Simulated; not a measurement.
**Band-structure calculation, with input and output: RbCaH3**

- system: RbCaH3 (Pm-3m, 5 atoms in the cell)
- method: DFT, PBEsol, all-electron LAPW, non-relativistic, no spin polarisation

The structure derives from a Materials Project entry. It belongs to a series of runs on one base structure; here: no relativity.

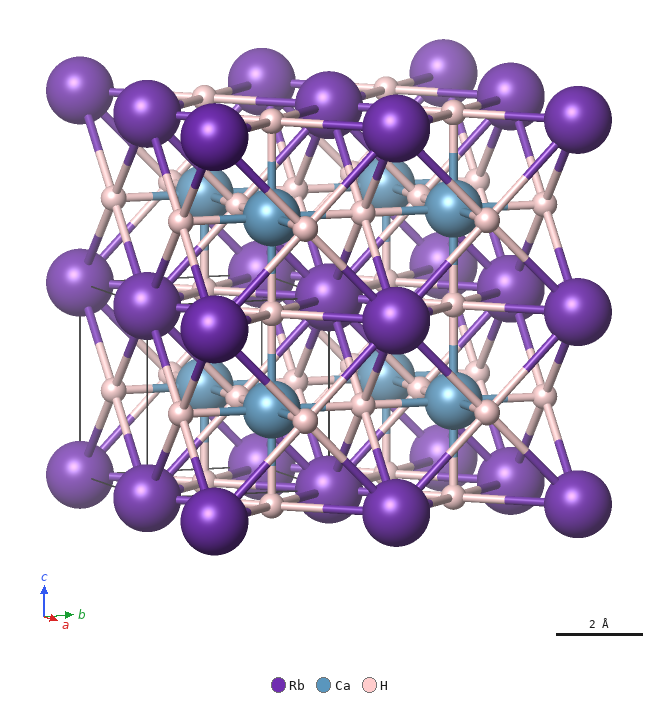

Fig. 1: The structure (ball-and-stick view of the cell of the calculation, repeated 2 × 2 × 2, seen slightly off an axis).

### Key numbers

```csv
quantity,value
outcome,converged
space group (tolerance 0.01 Å),Pm-3m (221)
electrons in bands (core shells apart),46
free energy,−98405.8813 eV
Fermi energy,4.408 eV
gap on the k-point mesh,3.11 eV
pressure,−0.71 GPa
largest force (length of the vector),under 0.001 eV/Å
hardware,"2 threads of Intel Xeon @ 2.70GHz, 189 GiB of memory available, shared host"
wall time,7.9 s (CPU time 15 s)
peak memory,0.32 GiB
```

### Input
```yaml
crystal:
  lattice:
    - [4.52097295, 0.0, 0.0]
    - [0.0, 4.52097295, 0.0]
    - [0.0, 0.0, 4.52097295]
  atoms:
    - { symbol: Rb, position: [0.0, 0.0, 0.0] }
    - { symbol: Ca, position: [0.5, 0.5, 0.5] }
    - { symbol: H, position: [0.5, 0.0, 0.5] }
    - { symbol: H, position: [0.5, 0.5, 0.0] }
    - { symbol: H, position: [0.0, 0.5, 0.5] }
kpoints:
  mp_grid: { grid: [6, 6, 6] }
  band_path:
    path:
      - [0.0, 0.0, 0.0]
      - [0.0, 0.5, 0.0]
      - [0.5, 0.5, 0.0]
      - [0.0, 0.0, 0.0]
      - [0.5, 0.5, 0.5]
      - [0.0, 0.5, 0.0]
      - [0.5, 0.5, 0.5]
      - [0.5, 0.5, 0.0]
    npoints: 5
scf:
  occupations: { method: fermi_dirac, width: 0.03 }
hamiltonian:
  xc: pbesol
  pseudopotentials:
    kind: all_electron
    lapw: { basis_error: 0.001 }
    relativity: none
output:
  forces: true
  stress: true
  eigenvalues: true
```

Launch command:
```bash
dft run input.yaml --threads 2 --pin off --max-ram 5120MiB --backend cpu --events-out ev --progress --plain --runs-dir out
```

### The program's output
```
LAPW: plane waves up to 7.031 Å⁻¹, error target 1.0e-3 eV per atom; H in spheres of 0.851 Å, 1 of its electrons in bands, Dirac shells []; Ca in spheres of 1.410 Å, 16 of its electrons in bands, Dirac shells []; Rb in spheres of 1.410 Å, 27 of its electrons in bands, Dirac shells [] (how accurate: hamiltonian.pseudopotentials.lapw.basis_error, Limitations)
Engine: dft, x86_64-unknown-linux-gnu
Pseudopotentials: kind: all_electron
Pseudopotential: Rb, LAPW, valence charge 27, lapw/all_electron/none/Rb, Schrödinger's equation, point nucleus
Pseudopotential: Ca, LAPW, valence charge 16, lapw/all_electron/none/Ca, Schrödinger's equation, point nucleus
Pseudopotential: H, LAPW, valence charge 1, lapw/all_electron/none/H, Schrödinger's equation, point nucleus
Functional definition: PBEsol
  exchange = pbesol_x
  correlation = pbesol_c
Crystal: 5 atoms, lattice volume = 92.405 Å³
Basis set: ecut = 188.34360911715825 eV, 515 PW (Γ), exchange–correlation at level 2
Bands: 28, of which v1, the nominal top of the filled ones, is band 23 counted from 1 (22 counted from 0)
Symmetry: 48 space group operations
Space group: Pm-3m (ITA 221), of the structure as read, at distance tolerance 4.5e-5 Å
k-points: 20 of 216
Non-local potential: Rb, projectors of the file, none
Non-local potential: Ca, projectors of the file, none
Non-local potential: H, projectors of the file, none
Initial density: superposition of atomic densities (chi_scale 0.1, normalization cell, long waves kept (reshape's long-wave potential 0.00 eV rms))
Initial wavefunctions: plane waves of lowest kinetic energy (no species holds an atomic orbital)
Functional: x = pbesol(κ = 0.804, μ = 0.12345679012345678), c = pbesol(β = 0.046)
iter 1 solved again at ethr=6.11e-3 eV; its pass at ethr=1.00e-1 eV (dr2=2.81e0 eV) is discarded
SCF iter   1: F=—  HF=-98407.327655 eV  |F-HF|=—  |Δ(HF+E_count)|=         —  Δρ=4.36e-2  dr2=2.81e0  ethr=6.11e-3  ⟨swp⟩=2.0  Hψ=3397  notcnv=0
preconditioner: auto → Resta (q_TF=auto, 2.429 Å⁻¹)  ε∞=2.8  [insulator: Δε(μ)=4.232 eV  Ē_g=9.913 eV  σ=0.030 eV  W_gap=1.00  n_scr=26 (ndim 8)  ℏωp=13.4 eV  f_vac=0.000  D(μ)=0.00/eV (n_scr^D=0)  ε∞_Penn≈2.8]
SCF iter   2: F=—  HF=-98406.133096 eV  |F-HF|=—  |Δ(HF+E_count)|=    1.19e0  Δρ=2.09e-2  dr2=7.52e-1  ethr=6.11e-3  ⟨swp⟩=3.0  Hψ=1693  notcnv=0
iter 3 solved again at ethr=9.53e-5 eV; its pass at ethr=1.64e-3 eV (dr2=4.38e-2 eV) is discarded
SCF iter   3: F=—  HF=-98405.875802 eV  |F-HF|=—  |Δ(HF+E_count)|=   2.57e-1  Δρ=4.35e-3  dr2=4.37e-2  ethr=9.53e-5  ⟨swp⟩=2.0  Hψ=2931  notcnv=0
SCF iter   4: F=—  HF=-98405.883772 eV  |F-HF|=—  |Δ(HF+E_count)|=         —  Δρ=8.79e-4  dr2=1.73e-3  ethr=9.51e-5  ⟨swp⟩=3.0  Hψ=1841  notcnv=0
the basis was enlarged: its passes take 787.9 KiB over the memory plan, 2 of 2 planned eigensolver slots
SCF iter   5: F=—  HF=-98405.881280 eV  |F-HF|=—  |Δ(HF+E_count)|=   2.49e-3  Δρ=3.10e-4  dr2=2.05e-4  ethr=3.76e-6  ⟨swp⟩=3.0  Hψ=1731  notcnv=0
SCF iter   6: F=—  HF=-98405.881334 eV  |F-HF|=—  |Δ(HF+E_count)|=   5.41e-5  Δρ=1.32e-4  dr2=1.79e-5  ethr=4.46e-7  ⟨swp⟩=3.0  Hψ=1710  notcnv=0
SCF iter   7: F=—  HF=-98405.881348 eV  |F-HF|=—  |Δ(HF+E_count)|=   1.33e-5  Δρ=3.56e-5  dr2=1.57e-6  ethr=3.90e-8  ⟨swp⟩=3.0  Hψ=1700  notcnv=0
SCF iter   8: F=-98405.881348 eV  HF=-98405.881347 eV  |F-HF|=6.01e-8  |Δ(HF+E_count)|=   1.43e-7  Δρ=6.03e-6  dr2=4.41e-8  ethr=3.41e-9  ⟨swp⟩=3.0  Hψ=1701  notcnv=0
SCF 1 converged in 8 iterations: F = -98405.881348 eV  dr2 = 4.41e-8
```

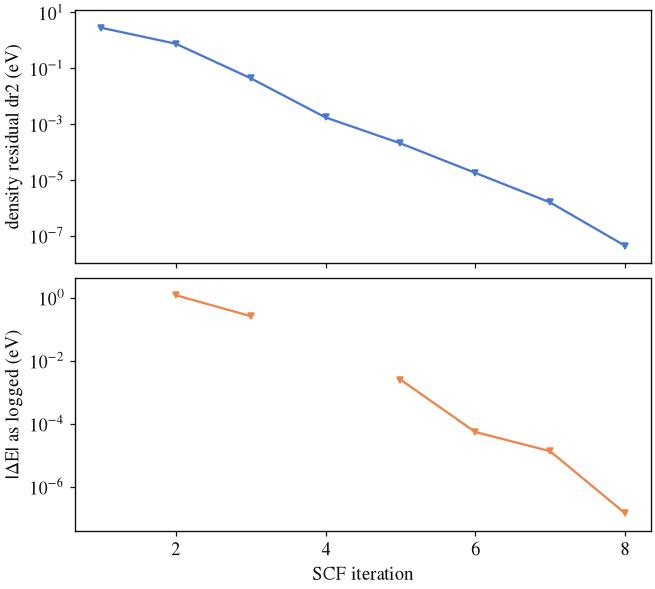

Fig. 2: Convergence of the self-consistent field: density residual dr2 and size of the energy change against the SCF iteration. The residual falls at every step.

```
NSCF: frozen V_eff on 36 k-points
SCF converged after 8 iterations
Free energy (F): -98405.881348 eV
Harris-Foulkes:  -98405.881347 eV  (|F-HF|=6.01e-8)
Internal energy: -98405.881348 eV  (E = F + TS)
E sigma→0 (E₀):  -98405.881348 eV
Fermi energy:    4.407932 eV
--- Per-component energies (eV) ---
  E_band       = -4969.372493
  E_kinetic    = 98332.094450
  E_xc         = -3635.784187
  E_electrostatic = -193102.191611  (all electrons and nuclei)
  E_smearing   = -0.000000  (= −TS)
  E_closure    = 0.000000  (closes the sum)
  E_atoms      = -98390.499665  (free atoms, spherical and without spin; not in F)
  Σ components = -98405.881348   (vs F -98405.881348, Δ=0.00e0)
  Basis errors (estimates in eV, not in F): energy 5.1e-4 per atom: plane waves 4.7e-4 (2.7e-4 summed), levels above the bands 4.9e-71, relativity 0.0e0, radial functions 4.2e-5, core shells 1.4e-7; eigenvalues (radial functions only) 1.7e-5; not estimated: angular momenta, meshes, grids; target (lapw.basis_error) 1.0e-3; muffin-tin radii H 0.851 Å, Ca 1.410 Å, Rb 1.410 Å
--- Forces (eV/Å), atoms counted from 1 ---
  atom   1  Rb     0.00000000    -0.00000000     0.00000000
  atom   2  Ca     0.00000000     0.00000000     0.00000000
  atom   3  H     -0.00000000     0.00000000     0.00000000
  atom   4  H      0.00000000    -0.00000000     0.00000000
  atom   5  H      0.00000000    -0.00000000    -0.00000000
  max |Σ_I F_I| component: 1.50e-30 eV/Å
--- Stress (GPa, compression-positive) ---
       -0.714195      -0.000000       0.000000
       -0.000000      -0.714195       0.000000
        0.000000       0.000000      -0.714195
  P = ⅓ Tr σ = -0.7142 GPa (-7.142 kbar)
--- Band table (eV; the first three rows and the last of 20) ---
  k-point 0: bands = ["-322.3995", "-322.3995", "-322.3995", "-276.9897", "-212.6849", "-212.6849", "-212.6849", "-96.6906", "-96.6906", "-96.6904", "-96.6904", "-96.6904", "-35.0291", "-21.2355", "-16.5831", "-16.5831", "-16.5831", "-6.4500", "-6.4500", "-6.4500", "0.0958", "2.4372", "2.4372", "8.8586", "8.8586", "8.8586", "10.1548", "10.1548"]
  k-point 1: bands = ["-322.3995", "-322.3995", "-322.3995", "-276.9897", "-212.6849", "-212.6849", "-212.6849", "-96.6906", "-96.6906", "-96.6904", "-96.6904", "-96.6904", "-35.0288", "-21.2336", "-16.5911", "-16.5827", "-16.5827", "-6.5055", "-6.4466", "-6.4466", "0.3214", "2.4668", "2.4949", "8.7179", "8.7179", "8.9285", "9.3683", "9.6572"]
  k-point 2: bands = ["-322.3995", "-322.3995", "-322.3995", "-276.9897", "-212.6849", "-212.6849", "-212.6849", "-96.6906", "-96.6906", "-96.6904", "-96.6904", "-96.6904", "-35.0282", "-21.2297", "-16.6070", "-16.5818", "-16.5818", "-6.6124", "-6.4400", "-6.4400", "0.8918", "2.3812", "2.6186", "8.4841", "8.4841", "8.7879", "8.8800", "9.0851"]
  k-point 19: bands = ["-322.3995", "-322.3995", "-322.3995", "-276.9897", "-212.6849", "-212.6849", "-212.6849", "-96.6906", "-96.6906", "-96.6904", "-96.6904", "-96.6904", "-35.0258", "-21.2115", "-16.6128", "-16.6128", "-16.6128", "-6.5818", "-6.5818", "-6.5818", "2.6231", "2.6231", "2.6231", "7.1868", "7.1868", "7.1868", "8.6367", "9.2197"]
```

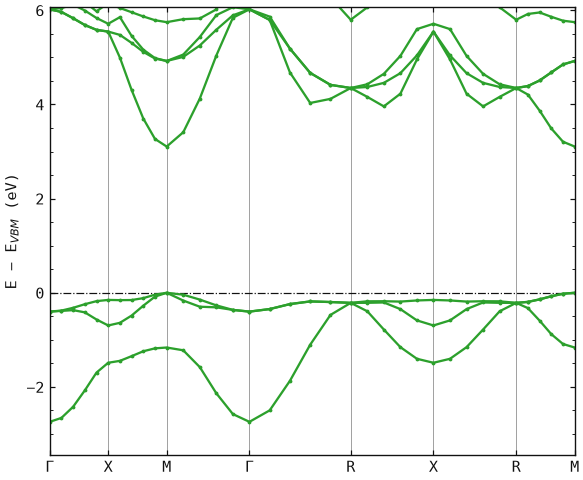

Fig. 3: Band structure along Γ–X–M–Γ–R–X–R–M, with energies from the valence-band top. There is a gap of 3.11 eV on this path, direct, at M.
